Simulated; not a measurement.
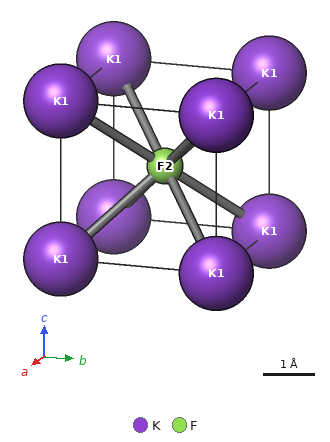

Figure 1. The structure as given in the input (ball-and-stick view of the cell of the calculation, seen slightly off an axis; atoms are numbered from 1 in the order of the input). An atom can appear more than once, as a periodic image.

# Run report: KF, geometry relaxation

- system: KF (Pm-3m, 2 atoms in the cell)
- method: DFT, r2SCAN, PAW with the program's default frozen-core files, scalar-relativistic, no spin polarisation

The structure derives from a Materials Project entry. It belongs to a series of runs on one base structure; here: cell and atoms relaxed, PAW files. Figures and captions count atoms from 1; the log counts them from 0 in places.

### What the program printed
```
Engine: dft, aarch64-unknown-linux-gnu
Pseudopotentials: kind: paw
Pseudopotential: K, paw, valence charge 9, recommended cutoff 500 eV (meta_gga), K.paw
Pseudopotential: F, paw, valence charge 7, recommended cutoff 500 eV (meta_gga), F.paw
Functional definition: r2SCAN
  parameter k0 = 0.174
  parameter k1 = 0.065
  parameter a1 = 4.9479
  exchange = r2scan_x(k0 = k0, k1 = k1, a1 = a1)
  correlation = r2scan_c
Crystal: 2 atoms, lattice volume = 34.613 Å³
Basis set: ecut = 500 eV, 895 PW (Γ), exchange–correlation on 96×96×96 points (64 copies of the dense FFT grid, shifted against one another)
Bands: 12, of which v1, the nominal top of the filled ones, is band 8 counted from 1 (7 counted from 0)
Symmetry: 48 space group operations
Space group: Pm-3m (ITA 221), of the structure as read, at distance tolerance 3.3e-5 Å
k-points: 35 of 729
Non-local potential: K, projectors of the file, l = 0: 3, l = 1: 2, l = 2: 2
Non-local potential: F, projectors of the file, l = 0: 2, l = 1: 2, l = 2: 1
PAW form: soft (Blöchl's): semilocal exchange-correlation on the pseudo side does not see the compensation charge
PAW frozen core: K, regenerated for the run's functional (the file was generated under x = pbe(κ = 0.804, μ = 0.2195149727645171), c = pbe(β = 0.06672455060314922))
PAW frozen core: F, regenerated for the run's functional (the file was generated under x = pbe(κ = 0.804, μ = 0.2195149727645171), c = pbe(β = 0.06672455060314922))
PAW one-centre angular grid: K, 302 points (default); XC on 160 Gauss nodes
PAW one-centre angular grid: F, 302 points (default); XC on 160 Gauss nodes
Initial density: superposition of atomic densities (neutral atoms: chi_scale 0, normalization atom), corrected by the library's trained network
Initial wavefunctions: pseudopotential atomic-orbital guess
Functional: x = r2scan, c = r2scan; τ floored in thin density (d = 2e-4 eV/Å³)
SCF iter   1: F=—  HF=-2355.020493 eV  |F-HF|=—  |Δ(HF+E_count)|=         —  Δρ=6.98e-3  dr2=1.60e-2  dr2_τ=2.45e-2  ethr=1.77e-3  ⟨swp⟩=6.5  Hψ=2859  notcnv=0
preconditioner: auto → none  [insulator: Δε(μ)=7.417 eV  Ē_g=18.951 eV  σ=0.020 eV  W_gap=1.00  n_scr=6 (ndim 8)  ℏωp=23.6 eV  f_vac=0.000  D(μ)=0.00/eV (n_scr^D=0)  ε∞_Penn≈2.6]
SCF iter   2: F=—  HF=-2355.057762 eV  |F-HF|=—  |Δ(HF+E_count)|=   3.73e-2  Δρ=5.33e-3  dr2=3.70e-3  dr2_τ=7.76e-4  ethr=9.97e-5  ⟨swp⟩=2.9  Hψ=1128  notcnv=0
SCF iter   3: F=—  HF=-2355.056836 eV  |F-HF|=—  |Δ(HF+E_count)|=   9.26e-4  Δρ=1.49e-3  dr2=2.76e-4  dr2_τ=5.31e-5  ethr=2.31e-5  ⟨swp⟩=2.0  Hψ=798  notcnv=0
SCF iter   4: F=—  HF=-2355.056777 eV  |F-HF|=—  |Δ(HF+E_count)|=   5.93e-5  Δρ=2.37e-4  dr2=7.83e-6  dr2_τ=1.63e-6  ethr=1.73e-6  ⟨swp⟩=2.0  Hψ=759  notcnv=0
SCF iter   5: F=—  HF=-2355.056781 eV  |F-HF|=—  |Δ(HF+E_count)|=   3.81e-6  Δρ=8.45e-5  dr2=1.71e-6  dr2_τ=3.53e-7  ethr=4.89e-8  ⟨swp⟩=2.0  Hψ=700  notcnv=0
SCF iter   6: F=-2355.056781 eV  HF=-2355.056781 eV  |F-HF|=1.13e-8  |Δ(HF+E_count)|=   3.06e-7  Δρ=1.07e-5  dr2=2.81e-8  dr2_τ=2.29e-9  ethr=6.25e-10  ⟨swp⟩=2.3  Hψ=1540  notcnv=0
SCF 1 converged in 6 iterations: F = -2355.056781 eV  dr2 = 2.81e-8
  greatest PAW one-centre occupation: 0.989 electrons in one spin orbital (limit 2), on the K atom at site 0 (counted from 0), in its partial waves of l = 0
relax step   1: F+E_penalty+E_count = -2355.05678102 eV  Δ(F+E_penalty+E_count) = +0.000e0 eV  max|allowed force component| = 5.483e-29 eV/Å  Δτ_max = 0.0000 Å  P = -2.627 GPa  Ω = 34.613 Å³  (6 SCF iters, dr2 threshold 1.00e-7 eV, accepted)
Crystal: 2 atoms, lattice volume = 31.642 Å³
Basis set: ecut = 500 eV, 799 PW (Γ), exchange–correlation on 96×96×96 points (64 copies of the dense FFT grid, shifted against one another)
Initial density: handed on by an earlier stage of this run
Initial wavefunctions: those handed on with the density
iter 1 solved again at ethr=9.80e-5 eV; its pass at ethr=3.10e-3 eV (dr2=1.57e-2 eV) is discarded
SCF iter   1: F=—  HF=-2355.103269 eV  |F-HF|=—  |Δ(HF+E_count)|=         —  Δρ=6.17e-3  dr2=1.57e-2  dr2_τ=8.48e-2  ethr=9.80e-5  ⟨swp⟩=1.0  Hψ=3063  notcnv=0
automatic band count: iteration 1 solves 11 bands in place of 12: the levels show a gap, and the empty bands left out lie too high to hold charge; the band table lists the bands solved (type scf.n_extra_bands for more)
preconditioner: auto → none  [insulator: Δε(μ)=7.717 eV  Ē_g=18.552 eV  σ=0.020 eV  W_gap=1.00  n_scr=6 (ndim 8)  ℏωp=24.7 eV  f_vac=0.000  D(μ)=0.00/eV (n_scr^D=0)  ε∞_Penn≈2.8]
SCF iter   2: F=—  HF=-2355.079645 eV  |F-HF|=—  |Δ(HF+E_count)|=   2.36e-2  Δρ=4.29e-3  dr2=2.36e-3  dr2_τ=6.33e-4  ethr=9.80e-5  ⟨swp⟩=3.0  Hψ=874  notcnv=0
SCF iter   3: F=—  HF=-2355.079108 eV  |F-HF|=—  |Δ(HF+E_count)|=   5.37e-4  Δρ=1.12e-3  dr2=2.35e-4  dr2_τ=4.78e-5  ethr=1.47e-5  ⟨swp⟩=2.0  Hψ=716  notcnv=0
SCF iter   4: F=—  HF=-2355.079056 eV  |F-HF|=—  |Δ(HF+E_count)|=   5.20e-5  Δρ=3.77e-4  dr2=1.83e-5  dr2_τ=4.17e-6  ethr=1.47e-6  ⟨swp⟩=2.1  Hψ=490  notcnv=0
SCF iter   5: F=—  HF=-2355.079055 eV  |F-HF|=—  |Δ(HF+E_count)|=   5.23e-7  Δρ=3.69e-5  dr2=1.62e-7  dr2_τ=5.67e-8  ethr=1.25e-9  ⟨swp⟩=3.0  Hψ=1703  notcnv=0
SCF iter   6: F=-2355.079056 eV  HF=-2355.079056 eV  |F-HF|=8.30e-9  |Δ(HF+E_count)|=   2.12e-7  Δρ=3.97e-6  dr2=2.88e-9  dr2_τ=3.06e-9  ethr=1.01e-9  ⟨swp⟩=2.0  Hψ=1441  notcnv=0
SCF 2 converged in 6 iterations: F = -2355.079056 eV  dr2 = 2.88e-9
relax step   2: F+E_penalty+E_count = -2355.07905565 eV  Δ(F+E_penalty+E_count) = -2.227e-2 eV  max|allowed force component| = 7.396e-31 eV/Å  Δτ_max = 0.0000 Å  P = +0.665 GPa  Ω = 31.642 Å³  energy of the carried Pulay correction = +1.221e-3 eV  (6 SCF iters, dr2 threshold 2.00e-7 eV, accepted)
Crystal: 2 atoms, lattice volume = 32.200 Å³
iter 1 solved again at ethr=3.46e-6 eV; its pass at ethr=3.10e-3 eV (dr2=5.54e-4 eV) is discarded
SCF iter   1: F=—  HF=-2355.074800 eV  |F-HF|=—  |Δ(HF+E_count)|=         —  Δρ=1.20e-3  dr2=5.76e-4  dr2_τ=3.35e-3  ethr=3.46e-6  ⟨swp⟩=1.6  Hψ=2902  notcnv=0
automatic band count: iteration 1 solves 11 bands in place of 12: the levels show a gap, and the empty bands left out lie too high to hold charge; the band table lists the bands solved (type scf.n_extra_bands for more)
preconditioner: auto → none  [insulator: Δε(μ)=7.708 eV  Ē_g=18.504 eV  σ=0.020 eV  W_gap=1.00  n_scr=6 (ndim 8)  ℏωp=24.5 eV  f_vac=0.000  D(μ)=0.00/eV (n_scr^D=0)  ε∞_Penn≈2.8]
SCF iter   2: F=—  HF=-2355.079794 eV  |F-HF|=—  |Δ(HF+E_count)|=   4.99e-3  Δρ=9.07e-4  dr2=1.12e-4  dr2_τ=2.28e-5  ethr=3.46e-6  ⟨swp⟩=2.1  Hψ=774  notcnv=0
SCF iter   3: F=—  HF=-2355.079769 eV  |F-HF|=—  |Δ(HF+E_count)|=   2.51e-5  Δρ=2.27e-4  dr2=1.17e-5  dr2_τ=1.89e-6  ethr=7.00e-7  ⟨swp⟩=2.0  Hψ=578  notcnv=0
SCF iter   4: F=—  HF=-2355.079765 eV  |F-HF|=—  |Δ(HF+E_count)|=   4.10e-6  Δρ=6.00e-5  dr2=4.85e-7  dr2_τ=9.90e-8  ethr=7.29e-8  ⟨swp⟩=2.5  Hψ=596  notcnv=0
SCF iter   5: F=-2355.079765 eV  HF=-2355.079765 eV  |F-HF|=8.97e-9  |Δ(HF+E_count)|=   2.47e-7  Δρ=5.29e-6  dr2=9.41e-9  dr2_τ=4.11e-9  ethr=1.25e-9  ⟨swp⟩=4.0  Hψ=1294  notcnv=0
SCF 3 converged in 5 iterations: F = -2355.079765 eV  dr2 = 9.41e-9
relax step   3: F+E_penalty+E_count = -2355.07976521 eV  Δ(F+E_penalty+E_count) = -7.096e-4 eV  max|allowed force component| = 1.611e-30 eV/Å  Δτ_max = 0.0000 Å  P = -0.104 GPa  Ω = 32.200 Å³  energy of the carried Pulay correction = +9.776e-4 eV  (5 SCF iters, dr2 threshold 2.00e-7 eV, accepted)
Crystal: 2 atoms, lattice volume = 32.123 Å³
iter 1 solved again at ethr=4.38e-8 eV; its pass at ethr=3.10e-3 eV (dr2=7.00e-6 eV) is discarded
SCF iter   1: F=—  HF=-2355.079748 eV  |F-HF|=—  |Δ(HF+E_count)|=         —  Δρ=1.56e-4  dr2=9.90e-6  dr2_τ=6.17e-5  ethr=4.38e-8  ⟨swp⟩=2.0  Hψ=2862  notcnv=0
automatic band count: iteration 1 solves 11 bands in place of 12: the levels show a gap, and the empty bands left out lie too high to hold charge; the band table lists the bands solved (type scf.n_extra_bands for more)
preconditioner: auto → none  [insulator: Δε(μ)=7.735 eV  Ē_g=18.528 eV  σ=0.020 eV  W_gap=1.00  n_scr=6 (ndim 8)  ℏωp=24.5 eV  f_vac=0.000  D(μ)=0.00/eV (n_scr^D=0)  ε∞_Penn≈2.8]
SCF iter   2: F=—  HF=-2355.079824 eV  |F-HF|=—  |Δ(HF+E_count)|=   7.63e-5  Δρ=1.12e-4  dr2=1.64e-6  dr2_τ=3.71e-7  ethr=4.38e-8  ⟨swp⟩=2.0  Hψ=742  notcnv=0
SCF iter   3: F=—  HF=-2355.079824 eV  |F-HF|=—  |Δ(HF+E_count)|=   3.98e-7  Δρ=2.87e-5  dr2=1.84e-7  dr2_τ=3.02e-8  ethr=1.02e-8  ⟨swp⟩=2.0  Hψ=598  notcnv=0
SCF iter   4: F=-2355.079823 eV  HF=-2355.079823 eV  |F-HF|=9.22e-10  |Δ(HF+E_count)|=   6.64e-8  Δρ=9.04e-6  dr2=1.05e-8  dr2_τ=2.17e-9  ethr=1.68e-10  ⟨swp⟩=4.0  Hψ=1333  notcnv=0
SCF 4 converged in 4 iterations: F = -2355.079823 eV  dr2 = 1.05e-8
relax step   4: F+E_penalty+E_count = -2355.07982346 eV  Δ(F+E_penalty+E_count) = -5.824e-5 eV  max|allowed force component| = 2.892e-30 eV/Å  Δτ_max = 0.0000 Å  P = -0.003 GPa  Ω = 32.123 Å³  energy of the carried Pulay correction = +1.011e-3 eV  (4 SCF iters, dr2 threshold 2.69e-8 eV, accepted)
Initial wavefunctions: pseudopotential atomic-orbital guess (no wavefunctions were taken with the density)
iter 1 solved again at ethr=2.03e-6 eV; its pass at ethr=3.10e-3 eV (dr2=3.25e-4 eV) is discarded
SCF iter   1: F=—  HF=-2355.078622 eV  |F-HF|=—  |Δ(HF+E_count)|=         —  Δρ=2.67e-4  dr2=2.25e-6  dr2_τ=8.32e-6  ethr=2.03e-6  ⟨swp⟩=2.3  Hψ=3817  notcnv=0
eigensolver tolerance schedule: the retry pair's looser diagonalisation over-reported the residual by 143.28 of it (diagonalisation noise at 0.10 of the residual, at the tolerance the schedule requests for it); recorded, not acted on — ethr = c·dr2/N_el stays at c = 1.0e-1
preconditioner: auto → none  [insulator: Δε(μ)=7.735 eV  Ē_g=19.100 eV  σ=0.020 eV  W_gap=1.00  n_scr=6 (ndim 8)  ℏωp=24.5 eV  f_vac=0.000  D(μ)=0.00/eV (n_scr^D=0)  ε∞_Penn≈2.6]
SCF iter   2: F=—  HF=-2355.078628 eV  |F-HF|=—  |Δ(HF+E_count)|=   5.56e-6  Δρ=1.30e-4  dr2=6.32e-7  dr2_τ=1.02e-6  ethr=1.41e-8  ⟨swp⟩=2.0  Hψ=691  notcnv=0
SCF iter   3: F=—  HF=-2355.078628 eV  |F-HF|=—  |Δ(HF+E_count)|=   1.92e-7  Δρ=5.09e-5  dr2=4.08e-7  dr2_τ=6.82e-8  ethr=3.95e-9  ⟨swp⟩=2.0  Hψ=665  notcnv=0
SCF iter   4: F=—  HF=-2355.078628 eV  |F-HF|=—  |Δ(HF+E_count)|=   7.71e-8  Δρ=3.76e-6  dr2=9.94e-10  dr2_τ=1.48e-9  ethr=2.55e-9  ⟨swp⟩=2.0  Hψ=629  notcnv=0
SCF iter   5: F=—  HF=-2355.078628 eV  |F-HF|=—  |Δ(HF+E_count)|=   2.13e-9  Δρ=1.05e-6  dr2=5.41e-11  dr2_τ=1.21e-10  ethr=6.21e-12  ⟨swp⟩=2.0  Hψ=665  notcnv=0
SCF iter   6: F=-2355.078628 eV  HF=-2355.078628 eV  |F-HF|=0.00e0  |Δ(HF+E_count)|=  1.78e-10  Δρ=7.11e-8  dr2=4.53e-13  dr2_τ=3.21e-13  ethr=1.00e-12  ⟨swp⟩=5.0  Hψ=1511  notcnv=0
SCF 5 converged in 6 iterations: F = -2355.078628 eV  dr2 = 4.53e-13
relax step   5: F+E_penalty+E_count = -2355.07862806 eV  Δ(F+E_penalty+E_count) = +1.195e-3 eV  max|allowed force component| = 1.578e-30 eV/Å  Δτ_max = 0.0000 Å  P = +0.017 GPa  Ω = 32.123 Å³  stress off target by 1.69e-2 GPa  SCF on the basis re-selected at this cell (its energy is not comparable with the rows above)  (6 SCF iters)
```

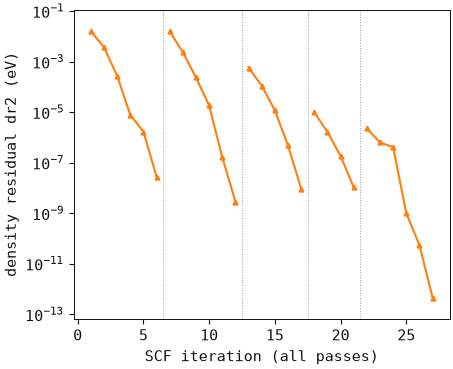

Figure 2. Convergence of the self-consistent field: density residual dr2 against the SCF iteration. The dotted lines part the SCF passes of the relaxation: geometry steps, rejected trials and re-solves on a re-selected basis. The 5 passes take 4 to 6 iterations each, 27 in all.

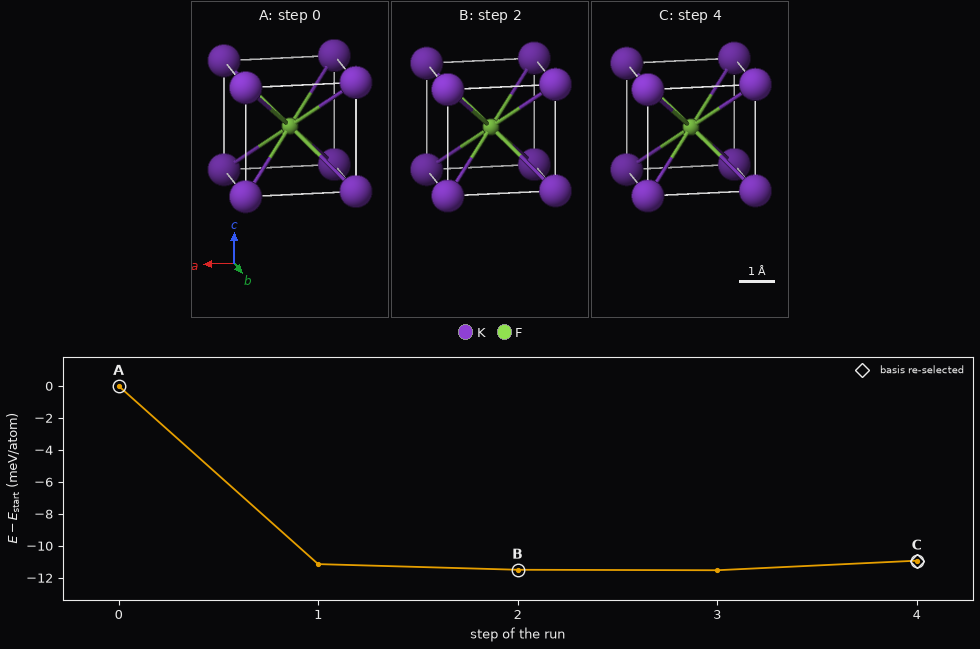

Figure 3. Frames of the relaxation (ball-and-stick view of the cell of the calculation, seen at an oblique angle) above the curves, on which the letters mark them (the first geometry is step 0 here and step 1 in the log).

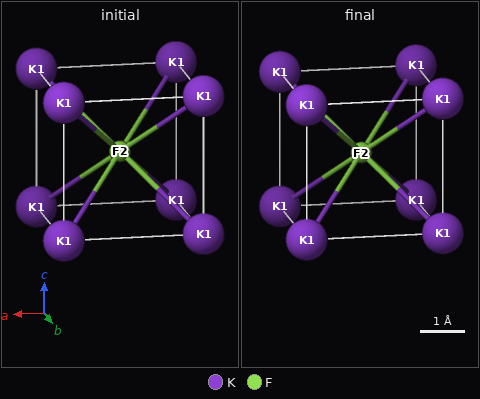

Figure 4. Before (left) and after (right) the relaxation, at one scale (ball-and-stick view of the cell of the calculation, seen at an oblique angle). The energy falls by 11.5 meV per atom in 3 geometry steps. All forces vanish by symmetry, so only the cell relaxes. The pressure goes from −2.63 to 0.02 GPa. No atom moves by more than 0.005 Å relative to the cell. The drawn cell changes as follows: a = b = c 3.259 → 3.179 Å (−2.5 %); the volume changes by −7.2 %. Among the contacts that change: K1–F2 2.822 → 2.753 Å. The space group stays Pm-3m (No. 221). A last SCF at the same geometry on a re-selected plane-wave basis shifts the energy by +0.6 meV per atom. (Atoms are counted from 1 in the order of the input.)

```
basis re-selected at this cell: Δ(F+E_penalty+E_count) = +1.195e-3 eV, ΔP = +0.020 GPa vs the last step (what re-selecting the basis moved, of the pressure what is left beyond the Pulay correction that the steps carried, after the strain that the cell walked since its last selection, with what the two solves' SCF thresholds leave and, on support functions, any second-order correction that the steps lacked; it is no measure of the basis error at this ecutwfc). This SCF's stress stands 1.69e-2 GPa from its target on what of the cell is left free (relax.cell.stress_tol is 5.00e-2 GPa) and its largest allowed force component is 1.58e-30 eV/Å (relax.f_tol is 5.00e-3 eV/Å): within both
SCF converged after 6 iterations
Free energy (F): -2355.078628 eV
Harris-Foulkes:  -2355.078628 eV  (|F-HF|=0.00e0)
Internal energy: -2355.078628 eV  (E = F + TS)
E sigma→0 (E₀):  -2355.078628 eV
Fermi energy:    6.610060 eV
--- Per-component energies (eV) ---
  E_band       = -116.592774
  E_kinetic    = 463.890117
  E_local      = -981.989799  (includes V_loc(G=0)·N_el)
  E_nonlocal   = 85.226881
  E_hartree    = 347.761627
  E_xc         = -214.811831
  E_vxc        = -304.843744  (∫ρ·V_xc dr)
  E_paw        = -990.669947  (= ΣΔE_a)
  E_vpaw       = -94.229174  (= ΣTr[D̂ρ^β])
  E_aug_tail   = 0.000936  (compensation charges beyond the density's cutoff)
  E_vtau       = 19.828752  (kinetic-family band-sum trace: ∫τ·v_τ [+ j·A + Jᵃ·Aᵃ] dr)
  E_ewald      = -1064.259036
  E_core_change = -0.227577  (= ΣΔE_core)
  E_smearing   = -0.000000  (= −TS)
  E_closure    = -0.000000  (closes the sum)
  Σ components = -2355.078628   (vs F -2355.078628, Δ=0.00e0)
--- Forces (eV/Å), atoms counted from 1 ---
  atom   1  K      0.00000000     0.00000000    -0.00000000
  atom   2  F      0.00000000     0.00000000     0.00000000
  max |Σ_I F_I| component: 3.16e-30 eV/Å
--- Stress (GPa, compression-positive) ---
        0.016947      -0.000000      -0.000000
       -0.000000       0.016947       0.000000
       -0.000000       0.000000       0.016947
  P = ⅓ Tr σ = 0.0169 GPa (0.169 kbar)
--- Relaxed structure (4 steps of the walk, 4 accepted, 1 SCFs on fresh bases) ---
  F+E_penalty+E_count = -2355.07862806 eV   max|allowed force component| = 1.578e-30 eV/Å   (the final SCF, on the basis selected at the relaxed cell)
  cell:  # Å, volume = 32.1232 Å³
    - [3.1788721966386384, 1.4043239177823592e-33, -2.4876595115001798e-34]
    - [1.4043239177823592e-33, 3.1788721966386384, 1.2839532962581572e-34]
    - [8.024708101613481e-36, 1.2839532962581572e-34, 3.1788721966386384]
  atoms:
    - { symbol: K, position: [3.7821791476343635e-33, -6.303631912723671e-34, -3.151815956361813e-34] }
    - { symbol: F, position: [0.5, 0.5, 0.5] }
```

### Trajectory as extended XYZ (Å, eV, eV/Å), 5 frames, from step=1 to step=5
```
2
Lattice="3.2590 0.0000 0.0000 0.0000 3.2590 0.0000 0.0000 0.0000 3.2590" Properties=species:S:1:pos:R:3:forces:R:3 step=1 energy=-2355.05678 pressure_GPa=-2.63
K     0.0000    0.0000    0.0000    0.0000   0.0000   0.0000
F     1.6295    1.6295    1.6295    0.0000   0.0000   0.0000
2
Lattice="3.1629 0.0000 0.0000 0.0000 3.1629 0.0000 0.0000 0.0000 3.1629" Properties=species:S:1:pos:R:3:forces:R:3 step=2 energy=-2355.07906 pressure_GPa=0.66
K     0.0000    0.0000    0.0000    0.0000   0.0000   0.0000
F     1.5815    1.5815    1.5815    0.0000   0.0000   0.0000
2
Lattice="3.1814 0.0000 0.0000 0.0000 3.1814 0.0000 0.0000 0.0000 3.1814" Properties=species:S:1:pos:R:3:forces:R:3 step=3 energy=-2355.07976 pressure_GPa=-0.10
K     0.0000    0.0000    0.0000    0.0000   0.0000   0.0000
F     1.5907    1.5907    1.5907    0.0000   0.0000   0.0000
2
Lattice="3.1789 0.0000 0.0000 0.0000 3.1789 0.0000 0.0000 0.0000 3.1789" Properties=species:S:1:pos:R:3:forces:R:3 step=4 energy=-2355.07982 pressure_GPa=-0.00
K     0.0000    0.0000    0.0000    0.0000   0.0000   0.0000
F     1.5894    1.5894    1.5894    0.0000   0.0000   0.0000
2
Lattice="3.1789 0.0000 0.0000 0.0000 3.1789 0.0000 0.0000 0.0000 3.1789" Properties=species:S:1:pos:R:3:forces:R:3 step=5 energy=-2355.07863 pressure_GPa=0.02
K     0.0000    0.0000    0.0000    0.0000   0.0000   0.0000
F     1.5894    1.5894    1.5894    0.0000   0.0000   0.0000
```

The run was set up as follows.

### The input
```yaml
crystal:
  lattice:
    - [3.258955, 0.0, 0.0]
    - [0.0, 3.258955, 0.0]
    - [0.0, 0.0, 3.258955]
  atoms:
    - { symbol: K, position: [0.0, 0.0, 0.0] }
    - { symbol: F, position: [0.5, 0.5, 0.5] }
kpoints:
  mp_grid: { grid: [9, 9, 9] }
scf:
  occupations: { method: fermi_dirac, width: 0.02 }
hamiltonian:
  xc: r2scan
  pseudopotentials: { kind: paw }
output:
  forces: true
  stress: true
relax:
  f_tol: 0.005
  max_steps: 50
  cell: {}
```

Launch command:
```bash
dft run input.yaml --threads 1 --pin off --max-ram 2048MiB --backend cpu --events-out ev --progress --plain --runs-dir out
```

### Results in brief

| quantity | value |
| --- | --- |
| outcome | converged |
| space group (tolerance 0.01 Å) | Pm-3m (221) |
| electrons treated | 16 |
| free energy | −2355.0786 eV |
| Fermi energy | 6.610 eV |
| pressure | 0.02 GPa |
| final volume | 32.12 Å³ |
| largest force (length of the vector) at the end | under 0.001 eV/Å |
| final cell | a = 3.179 Å, b = 3.179 Å, c = 3.179 Å, α = 90.00°, β = 90.00°, γ = 90.00° |
| hardware | 1 thread of Arm Neoverse V2, 112 GiB of memory available, shared host |
| wall time | 7.6 s |
| peak memory | 0.34 GiB |
